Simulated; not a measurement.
# CdI2: optical spectrum from first principles

Wanted: where CdI2 starts to absorb, how strongly, and its refractive index. The cell comes from an older database entry, whose edges can differ from later determinations, mostly by under a per cent.

Program: an electronic-structure code. Level of theory: DFT, PBE, plane-wave PAW, default files, scalar-relativistic, independent-particle optical response without local fields. Results are calculated unless marked as measured.

## (1) The structure

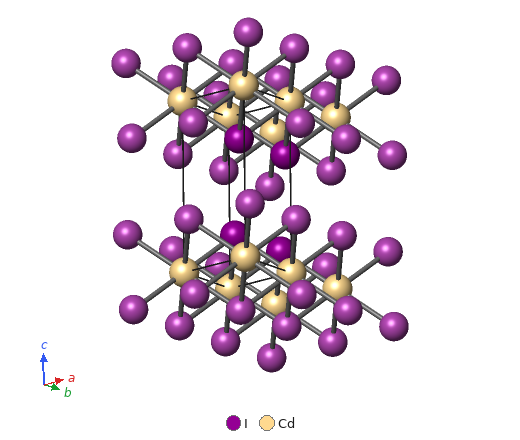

The cell as given, slightly off an axis (iodine purple, cadmium orange). 1×2×1 cells are drawn. Some periodic images of atoms are drawn too.

Structure file:

```cif
data_structure
_symmetry_space_group_name_H-M 'P-3m1'
_symmetry_Int_Tables_number 164
_cell_length_a 4.2440
_cell_length_b 4.2440
_cell_length_c 6.8590
_cell_angle_alpha 90.000
_cell_angle_beta 90.000
_cell_angle_gamma 120.000
_cell_volume 106.99
loop_
_atom_site_label
_atom_site_type_symbol
_atom_site_symmetry_multiplicity
_atom_site_Wyckoff_symbol
_atom_site_fract_x
_atom_site_fract_y
_atom_site_fract_z
_atom_site_occupancy
I1 I 2 d 0.66667 0.33333 0.75080 1
Cd1 Cd 1 a 0.00000 0.00000 0.00000 1
```

## (2) Ground state and bands

The self-consistent density comes first; it also tells whether there is a gap, which decides the occupations and the need for a Drude term.

This step: DFT, PBE, plane-wave PAW, default files, scalar-relativistic, ground state.

File input.yaml:

```yaml
crystal:
  lattice:
    - [4.244, 0.0, 0.0]
    - [-2.122, 3.6754118137, 0.0]
    - [0.0, 0.0, 6.859]
  atoms:
    - { symbol: I, position: [0.6666666667, 0.3333333333, 0.7508] }
    - { symbol: I, position: [0.3333333333, 0.6666666667, 0.2492] }
    - { symbol: Cd, position: [0.0, 0.0, 0.0] }
kpoints:
  mp_grid: { grid: [6, 6, 4] }
  band_path:
    path:
      - [[0.0, 0.0, 0.0], [0.5, 0.0, 0.0], [0.33333333, 0.33333333, 0.0], [0.0, 0.0, 0.0], [0.0, 0.0, 0.5], [0.5, 0.0, 0.5], [0.33333333, 0.33333333, 0.5], [0.0, 0.0, 0.5]]
      - [[0.5, 0.0, 0.5], [0.5, 0.0, 0.0]]
      - [[0.33333333, 0.33333333, 0.0], [0.33333333, 0.33333333, 0.5]]
    npoints: 6
scf:
  occupations: { method: fermi_dirac, width: 0.05 }
  n_extra_bands: 7
hamiltonian:
  xc: pbe
  pseudopotentials: { kind: paw }
output:
  forces: true
  stress: true
  populations: true
  write_bands: true
  write_density: true
  write_potential: true
  elf: true
  volumetric_format: npy
```

Run with:

```sh
> dft run input.yaml --threads 4 --pin off --max-ram 8192MiB --backend cpu --events-out ev --progress --plain --runs-dir out
```

Numbers of over 12 decimals in the logs are rounded to 6 here.

Output:

```text
scf.n_extra_bands = 7 over 27 filled bands (N_el = 54.0): the run solves 34 bands
Engine: dft, x86_64-unknown-linux-gnu
Pseudopotentials: kind: paw
Pseudopotential: I, paw, valence charge 17, recommended cutoff 420 eV (normal), I.paw
Pseudopotential: Cd, paw, valence charge 20, recommended cutoff 420 eV (normal), Cd.paw
Functional definition: PBE
  parameter kappa = 0.804
  parameter beta = 0.066725
  exchange = pbe_x(kappa = kappa, mu = beta*pi^2/3)
  correlation = pbe_c(beta = beta)
Crystal: 3 atoms, lattice volume = 106.990 Å³
Basis set: ecut = 420 eV, 2081 PW (Γ), exchange–correlation on 60×60×96 points (8 copies of the dense FFT grid, shifted against one another)
Bands: 34, of which v1, the nominal top of the filled ones, is band 27 counted from 1 (26 counted from 0)
Symmetry: 12 space group operations
Space group: P-3m1 (ITA 164), of the structure as read, at distance tolerance 4.7e-5 Å
k-points: 24 of 144
Non-local potential: I, projectors of the file, l = 0: 2, l = 1: 2, l = 2: 2, l = 3: 2
Non-local potential: Cd, projectors of the file, l = 0: 3, l = 1: 2, l = 2: 2, l = 3: 1
PAW form: soft (Blöchl's): semilocal exchange-correlation on the pseudo side does not see the compensation charge
PAW one-centre angular grid: I, 590 points (default); XC on 64 Gauss nodes
PAW one-centre angular grid: Cd, 590 points (default); XC on 64 Gauss nodes
Initial density: superposition of atomic densities (neutral atoms: chi_scale 0, normalization atom), corrected by the library's trained network
Initial wavefunctions: pseudopotential atomic-orbital guess
Functional: x = pbe(κ = 0.804, μ = 0.219515), c = pbe(β = 0.066725)
SCF iter   1: F=—  HF=-23281.987739 eV  |F-HF|=—  |Δ(HF+E_count)|=         —  Δρ=5.93e-4  dr2=3.65e-4  ethr=1.77e-3  ⟨swp⟩=7.8  Hψ=3874  notcnv=0  defer=15
preconditioner: auto → Resta (q_TF=auto, 2.434 Å⁻¹)  ε∞=3.3  [insulator: Δε(μ)=2.397 eV  Ē_g=12.039 eV  σ=0.050 eV  W_gap=1.00  n_scr=22 (ndim 8)  ℏωp=18.3 eV  f_vac=0.132  D(μ)=0.00/eV (n_scr^D=0)  ε∞_Penn≈3.3]
SCF iter   2: F=—  HF=-23281.987985 eV  |F-HF|=—  |Δ(HF+E_count)|=   2.46e-4  Δρ=3.94e-4  dr2=3.70e-4  ethr=6.76e-7  ⟨swp⟩=3.0  Hψ=1844  notcnv=0  defer=29
SCF iter   3: F=—  HF=-23281.988048 eV  |F-HF|=—  |Δ(HF+E_count)|=   6.33e-5  Δρ=1.70e-4  dr2=2.60e-5  ethr=6.76e-7  ⟨swp⟩=2.0  Hψ=912  notcnv=0  defer=29
SCF iter   4: F=—  HF=-23281.988063 eV  |F-HF|=—  |Δ(HF+E_count)|=   1.50e-5  Δρ=5.81e-5  dr2=5.07e-6  ethr=4.81e-8  ⟨swp⟩=2.0  Hψ=1317  notcnv=0  defer=29
SCF iter   5: F=—  HF=-23281.988072 eV  |F-HF|=—  |Δ(HF+E_count)|=   9.23e-6  Δρ=2.15e-5  dr2=1.23e-6  ethr=9.39e-9  ⟨swp⟩=3.0  Hψ=1584  notcnv=0  defer=29
SCF iter   6: F=—  HF=-23281.988073 eV  |F-HF|=—  |Δ(HF+E_count)|=   9.81e-7  Δρ=1.30e-5  dr2=2.74e-7  ethr=2.28e-9  ⟨swp⟩=2.3  Hψ=1068  notcnv=0  defer=29
SCF iter   7: F=-23281.988073 eV  HF=-23281.988073 eV  |F-HF|=4.96e-8  |Δ(HF+E_count)|=   6.84e-8  Δρ=5.14e-6  dr2=8.11e-8  ethr=1.85e-10  ⟨swp⟩=15.1  Hψ=5746  notcnv=0
SCF 1 converged in 7 iterations: F = -23281.988073 eV  dr2 = 8.11e-8
  greatest PAW one-centre occupation: 1.000 electrons in one spin orbital (limit 2), on the Cd atom at site 2 (counted from 0), in its partial waves of l = 0
NSCF: frozen V_eff on 57 k-points
SCF converged after 7 iterations
Free energy (F): -23281.988073 eV
Harris-Foulkes:  -23281.988073 eV  (|F-HF|=4.96e-8)
Internal energy: -23281.988073 eV  (E = F + TS)
E sigma→0 (E₀):  -23281.988073 eV
Fermi energy:    7.461982 eV
--- Per-component energies (eV) ---
  E_band       = -1256.916532
  E_kinetic    = 882.395907
  E_local      = -8376.977733  (includes V_loc(G=0)·N_el)
  E_nonlocal   = -147.312682
  E_hartree    = 4118.673373
  E_xc         = -432.299072
  E_vxc        = -478.048349  (∫ρ·V_xc dr)
  E_paw        = -13716.484270  (= ΣΔE_a)
  E_vpaw       = -1374.325945  (= ΣTr[D̂ρ^β])
  E_aug_tail   = 0.000027  (compensation charges beyond the density's cutoff)
  E_ewald      = -5609.983623
  E_smearing   = -0.000000  (= −TS)
  E_closure    = 0.000000  (closes the sum)
  Σ components = -23281.988073   (vs F -23281.988073, Δ=0.00e0)
--- Forces (eV/Å), atoms counted from 1 ---
  atom   1  I      0.00000000    -0.00000000    -0.12196959
  atom   2  I     -0.00000000     0.00000000     0.12196959
  atom   3  Cd     0.00000000    -0.00000000     0.00000000
  max |Σ_I F_I| component: 4.63e-18 eV/Å
--- Stress (GPa, compression-positive) ---
        1.860298       0.000000      -0.000000
        0.000000       1.860298       0.000000
        0.000000       0.000000       1.871356
  P = ⅓ Tr σ = 1.8640 GPa (18.640 kbar)
--- Band table (eV; the first three rows and the last of 24) ---
  k-point 0: bands = [... 23 lower, 5.9266, 6.0820, 6.0820, 6.1020, 8.7331, 10.7001, 12.5852, 12.5852, ... 3 higher]
  k-point 1: bands = [... 23 lower, 5.8503, 5.8503, 6.1699, 6.1699, 9.3352, 10.7361, 12.4776, 12.4776, ... 3 higher]
  k-point 2: bands = [... 23 lower, 5.8032, 5.8032, 6.2287, 6.2287, 9.8593, 10.7469, 12.3793, 12.3793, ... 3 higher]
  k-point 23: bands = [... 23 lower, 3.5779, 3.9497, 5.9733, 5.9733, 9.7180, 11.7865, 11.7865, 13.3421, ... 3 higher]
--- Löwdin populations: 3 sites ---
  site symbol       q [e]
     0      I     17.4695
     1      I     17.4695
     2     Cd     18.8196
  spilling = 0.004472 (of n_electrons = 54.000000)
```

Elapsed: 1.7 s, on 4 threads of Intel Xeon Platinum 8559C (Emerald Rapids), shared host; peak memory 0.51 GiB; 5.6 s of CPU time.

Numbers from this step:

```
free energy                  : -23281.9881 eV
Fermi energy                 : 7.462 eV
gap by band count            : 2.400 eV
electrons                    : 54
symmetry operations          : 12
pressure                     : 1.864 GPa
gap on the k-mesh            : 2.400 eV
volume                       : 107.0 Å³
gap on the path              : 2.398 eV
least direct gap on the path : 2.631 eV
```

There is a gap, 2.40 eV on the path, so no carriers' term is needed. The cell is left with a pressure of 1.9 GPa and forces up to 0.12 eV/Å, as it stands unrelaxed at this level.

Electronic bands along the path, in eV, zero at the Fermi level; v1 is the highest filled band, c1 the lowest empty one:

```tsv
point	v4	v3	v2	v1	c1	c2	c3	c4
Γ	-1.53	-1.38	-1.38	-1.36	1.27	3.24	5.12	5.12
M	-3.21	-2.75	-1.93	-1.35	1.45	3.79	4.73	5.30
K	-3.40	-3.16	-2.31	-2.31	1.48	5.82	5.82	6.21
Γ	-1.53	-1.38	-1.38	-1.36	1.27	3.24	5.12	5.12
A	-1.66	-1.66	-1.23	-1.23	2.40	3.29	4.92	4.92
L	-2.55	-2.44	-1.72	-1.67	1.17	3.72	4.62	5.42
H	-3.88	-3.51	-1.49	-1.49	2.26	4.33	4.33	5.88
A	-1.66	-1.66	-1.23	-1.23	2.40	3.29	4.92	4.92
jump to L	-2.55	-2.44	-1.72	-1.67	1.17	3.72	4.62	5.42
M	-3.21	-2.75	-1.93	-1.35	1.45	3.79	4.73	5.30
jump to K	-3.40	-3.16	-2.31	-2.31	1.48	5.82	5.82	6.21
H	-3.88	-3.51	-1.49	-1.49	2.26	4.33	4.33	5.88
```

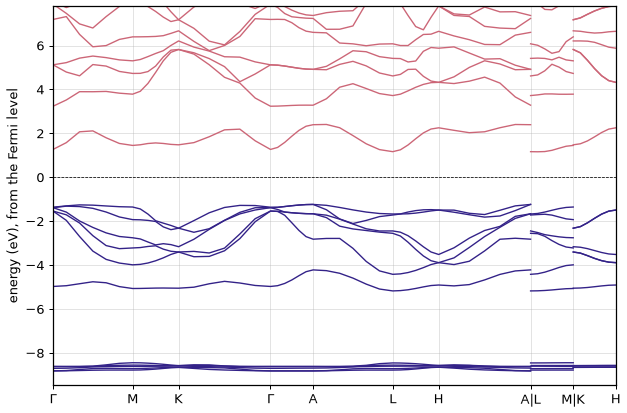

Electronic bands along the path; lines of filled and empty bands in two colours.

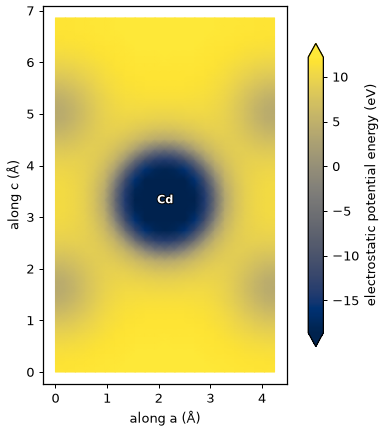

Electrostatic potential energy in the ac plane at fractional y = 0.000, with atoms of Cd within 0.2 Å of it. With pseudopotentials it is smooth inside the atoms' cores, unlike the true potential. The map starts off the cell's origin, so that atoms lie inside it.

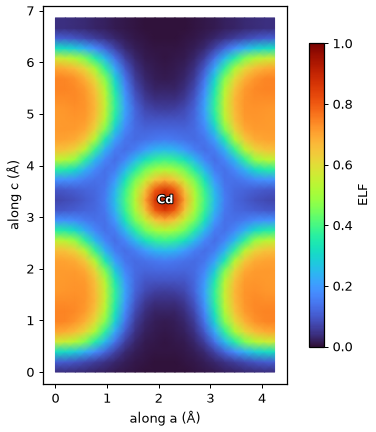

ELF in the ac plane at fractional y = 0.000, with atoms of Cd within 0.2 Å of it. It is the smooth field of the valence electrons, not physical close to the nuclei. The map starts off the cell's origin, so that atoms lie inside it.

## (3) Spectrum

With the density converged, the vertical transitions are summed over the zone.

This step: DFT, PBE, plane-wave PAW, default files, scalar-relativistic, independent-particle optical response without local fields.

input.yaml, the sections that differ from step 2:

```yaml
kpoints:
  mp_grid: { grid: [6, 6, 4] }
scf:
  occupations: { method: fixed }
output:
  optics:
    e_range: [0, 22]
    de: 0.05
    sigma: 0.1
    nscf_kmesh: { grid: [9, 9, 5] }
    bands: { spectra_wanted_up_to: 22 }
# crystal, hamiltonian: as in step 2
```

Output:

```text
[...]
Crystal: 3 atoms, lattice volume = 106.990 Å³
Basis set: ecut = 420 eV, 2081 PW (Γ)
Bands: 33, of which v1, the nominal top of the filled ones, is band 27 counted from 1 (26 counted from 0)
Symmetry: 12 space group operations
[...]
k-points: 24 of 144
[...]
SCF iter   1: F=—  HF=-23281.987719 eV  |F-HF|=—  |Δ(HF+E_count)|=         —  Δρ=5.91e-4  dr2=3.71e-4  ethr=1.77e-3  ⟨swp⟩=5.2  Hψ=2790  notcnv=0  defer=86
[...]
SCF iter  10: F=-23281.988080 eV  HF=-23281.988080 eV  |F-HF|=1.09e-11  |Δ(HF+E_count)|=  1.09e-11  Δρ=7.25e-8  dr2=4.39e-12  ethr=1.00e-12  ⟨swp⟩=10.8  Hψ=4437  notcnv=0
SCF 1 converged in 10 iterations: F = -23281.988080 eV  dr2 = 4.39e-12
[...]
NSCF: frozen V_eff on 50 k-points
[...]
output.optics: what the bands over the 82 summed would add to eps1, eps2 and the energy-loss function is held between a lower and an upper bound (6 Lanczos steps). eps1, eps2 and their loss function (loss_summed_bands) are given on every row as the summed bands alone make them. Along an axis, on a row where the two bounds hold the loss function to about 1 % of the greater of itself and 0.5 % of |1/eps|, its cell (loss_completed) is given, with the completed eps1 and eps2 that it is formed of (a cell that is left empty reads nan in the table and null in the record). The two bounds hold it so along every axis on all 441 rows up to 22.000 eV. [rest of the remark cut]
SCF converged after 10 iterations
Free energy (F): -23281.988080 eV
[...]
Internal energy: -23281.988080 eV  (E = F + TS)
E sigma→0 (E₀):  -23281.988080 eV
Fermi energy:    6.230244 eV
[...]
--- Band table (eV; the first three rows and the last of 24) ---
  k-point 0: bands = [... 23 lower, 5.9267, 6.0821, 6.0821, 6.1021, 8.7331, 10.7001, 12.5852, 12.5852, ... 2 higher]
  k-point 1: bands = [... 23 lower, 5.8504, 5.8504, 6.1700, 6.1700, 9.3352, 10.7361, 12.4776, 12.4776, ... 2 higher]
  k-point 2: bands = [... 23 lower, 5.8033, 5.8033, 6.2288, 6.2288, 9.8592, 10.7469, 12.3793, 12.3793, ... 2 higher]
  k-point 23: bands = [... 23 lower, 3.5780, 3.9497, 5.9734, 5.9734, 9.7180, 11.7865, 11.7865, 13.3422, ... 2 higher]
```

It took 45 s on 4 threads; peak memory 1.6 GiB.

This step gave:

| Property | Result |
| --- | --- |
| electronic dielectric constant ε∞, mean over x, y and z (by symmetry where fewer were run) | 6.034 |
| absorption onset, first axis (α over 10⁴ cm⁻¹, or the direct gap if that lies higher) | 2.669 eV |
| main peak of Im epsilon, first axis | 5.391 eV |
| centre of weight of the strongest loss peak in the window | 16.42 eV |
| photocurrent from vertical transitions in a film 500 nm thick on a perfect mirror (two passes), AM1.5G, no front reflection, all carriers collected | 4.310 mA/cm² |
| least direct gap on the mesh | 2.631 eV |
| bands summed | 82 |
| spectra valid up to | 30.81 eV |
| program's estimate of the k-sum error in Im epsilon | 0.05 % |
| electrons in the f-sum | 36.68 |

The Im ε has structure finer than the step of the table below, so its rows give means over 1 eV, whole bins alone (the curve runs from 0 to 22 eV). Peaks (eV: height): E ∥ x or y 4.0: 10.2, 5.4: 10.5, 6.5: 7.41, 8.1: 6.40; E ∥ z 3.5: 5.53, 4.5: 5.25, 5.7: 11.8, 6.8: 9.72, 8.1: 4.86.

The Im ε by photon energy; means over each step:

```tsv
photon energy (eV)	E ∥ x or y	E ∥ z
2	5.5e-5	3.7e-4
3	1.66	3.04
4	7.86	4.62
5	7.30	5.16
6	7.39	9.34
7	5.69	7.42
8	5.15	4.15
9	2.93	3.35
10	2.19	2.03
11	1.43	1.57
12	1.10	1.02
13	1.05	1.09
14	1.05	0.985
15	0.619	0.691
16	0.482	0.471
17	0.484	0.452
18	0.444	0.452
19	0.404	0.398
20	0.335	0.362
21	0.317	0.365
```

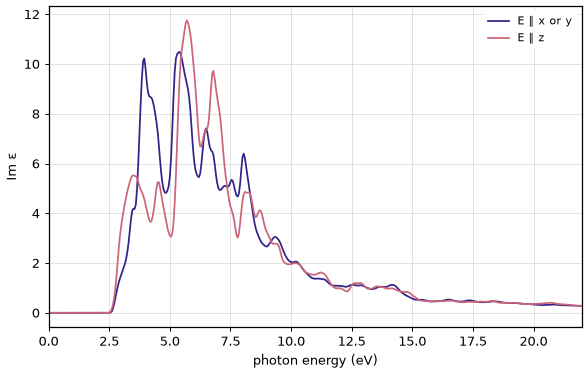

Im ε, plotted against photon energy.

Table of Re ε by photon energy:

```tsv
photon energy (eV)	E ∥ x or y	E ∥ z
0	6.09	5.92
2	7.11	6.97
4	7.06	5.47
6	-0.176	0.720
8	-0.0282	0.259
10	-1.11	-0.964
12	-0.305	-0.398
14	-0.00289	-0.0730
16	0.212	0.194
18	0.403	0.418
20	0.476	0.535
22	0.601	0.580
```

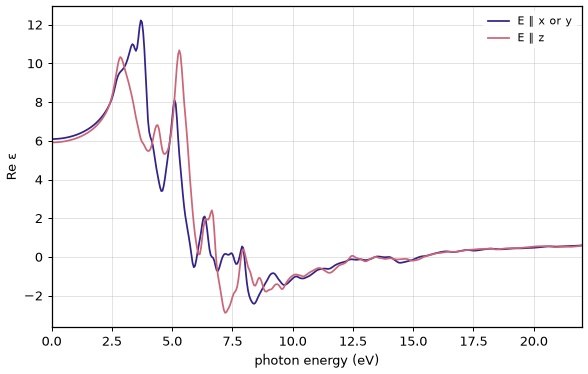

Re ε against photon energy.

Table of refractive index n and extinction k by photon energy:

```tsv
photon energy (eV)	n, E ∥ x or y	k, E ∥ x or y	n, E ∥ z	k, E ∥ z
0.0	2.47	0	2.43	0
2.5	2.86	3.1e-4	2.87	0.00190
5.0	2.84	0.961	2.67	0.581
7.5	1.65	1.60	1.16	1.85
10.0	0.778	1.31	0.780	1.25
12.5	0.709	0.795	0.760	0.722
15.0	0.475	0.603	0.521	0.680
17.5	0.674	0.357	0.693	0.316
20.0	0.727	0.229	0.767	0.230
```

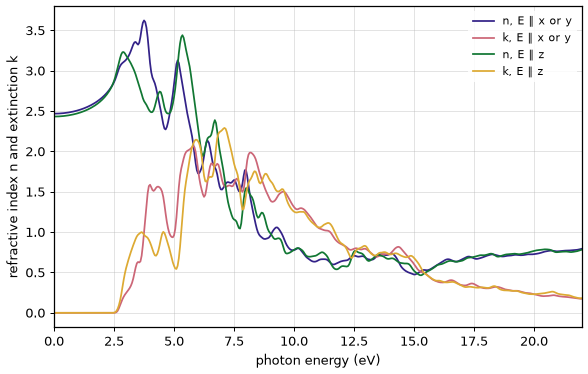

Refractive index n and extinction k against photon energy.

Values under 1 per cm are given as 1. Absorption coefficient against photon energy:

```tsv
photon energy (eV)	E ∥ x or y (1/cm)	E ∥ z (1/cm)
0.00	1	1
2.00	1	1
4.00	6.4e5	3.5e5
6.00	1.1e6	1.3e6
8.00	1.4e6	1.2e6
10.00	1.3e6	1.3e6
12.00	1.0e6	1.0e6
14.00	1.0e6	1.0e6
16.00	6.2e5	6.5e5
18.00	5.5e5	5.7e5
20.00	4.7e5	4.7e5
22.00	3.9e5	4.0e5
```

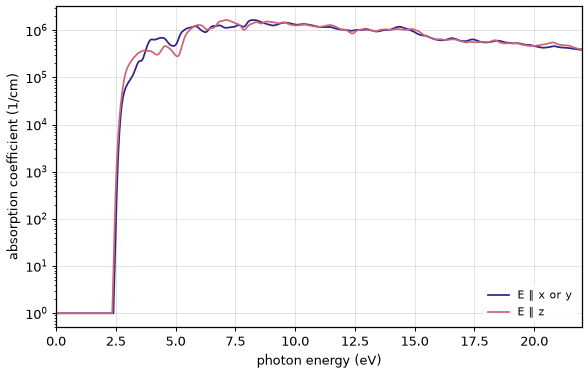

Absorption coefficient, plotted against photon energy.

Table of loss function −Im 1/ε at q → 0 by energy loss; read off at these points:

```tsv
energy loss (eV)	E ∥ x or y	E ∥ z
2.0	0	0
3.0	0.0157	0.0320
4.0	0.0671	0.0890
5.0	0.0678	0.0554
6.0	0.163	0.102
7.0	0.198	0.114
8.0	0.160	0.221
9.0	0.324	0.241
10.0	0.378	0.411
11.0	0.580	0.564
12.0	0.854	0.869
13.0	0.910	0.866
13.4	1.05	1.00
14.0	0.938	1.02
15.0	1.65	1.31
15.6	2.02	2.08
16.0	1.79	1.80
17.0	1.47	1.55
18.0	1.24	1.19
19.0	1.18	1.09
20.0	0.988	0.860
21.0	0.813	0.918
22.0	0.632	0.682
```

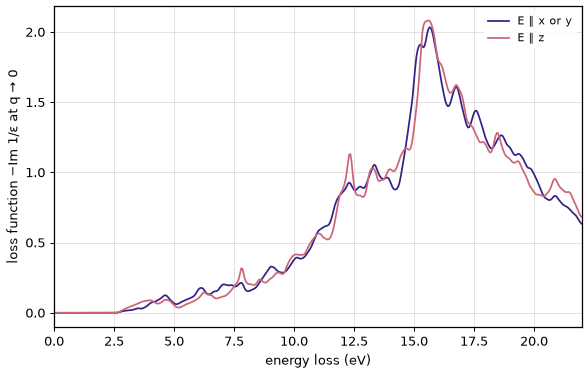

Loss function −Im 1/ε at q → 0 against energy loss.

From ε follow the optical constants at some laser and lamp lines:

```tsv
wavelength (nm)	n xy	k xy	R (%) xy	1/α xy	n z	k z	R (%) z	1/α z
1064	2.53	0.000	18.7	over 1 mm	2.49	0.000	18.2	over 1 mm
800	2.58	0.000	19.4	over 1 mm	2.54	0.000	18.9	over 1 mm
532	2.77	0.000	22.1	over 1 mm	2.76	0.000	22.0	over 1 mm
450	3.06	0.098	25.8	365 nm	3.16	0.158	27.1	227 nm
405	3.16	0.269	27.3	120 nm	3.16	0.619	28.6	52 nm
308	3.04	1.572	35.3	16 nm	2.49	0.852	22.8	29 nm
193	2.12	1.683	32.5	9.1 nm	2.17	1.662	32.2	9.2 nm
```

Rows near the edge hang on the gap, which this functional as a rule makes too small, and phonon-assisted absorption is left out.

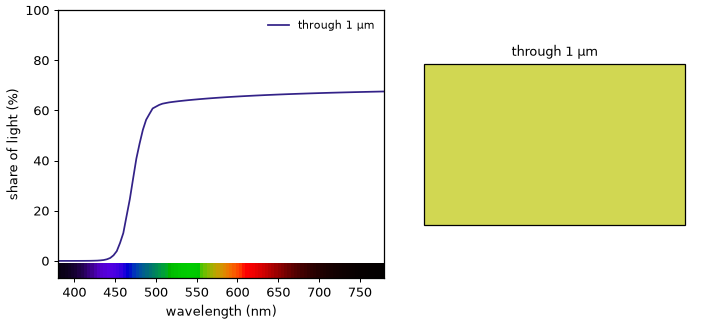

Light through 1 µm across the visible range, with the colour that it makes of daylight (sRGB).

A film 1 µm thick would pass 63 % of daylight and look yellow-green in transmission (x = 0.394, y = 0.475). A larger true gap would move the edge to shorter wavelengths and change the colour.

At 1064 nm the birefringence n(z) − n(x) is -0.035: the crystal is uniaxial negative at this level.

The f-sum over the summed bands holds 36.7 of the cell's 54 electrons outside the frozen cores, 32 of which lie in bands more than 12 eV below the Fermi level, whose transitions come at higher energies. Up to 22 eV the strength has a mean oscillator energy of 6.8 eV, well above the main peak, so higher transitions carry much of it.

(Part 1 of 2 ends here.)

[Logs are printed without paths, hosts, clocks, repeated set-up lines and the standing remarks that a program may print on its own settings, such as how far it seeks lower states.]

[Hosts, paths, dates, database ids (printed as entryN), source tags and the programs' standing remarks are cut or masked in the printed files.]
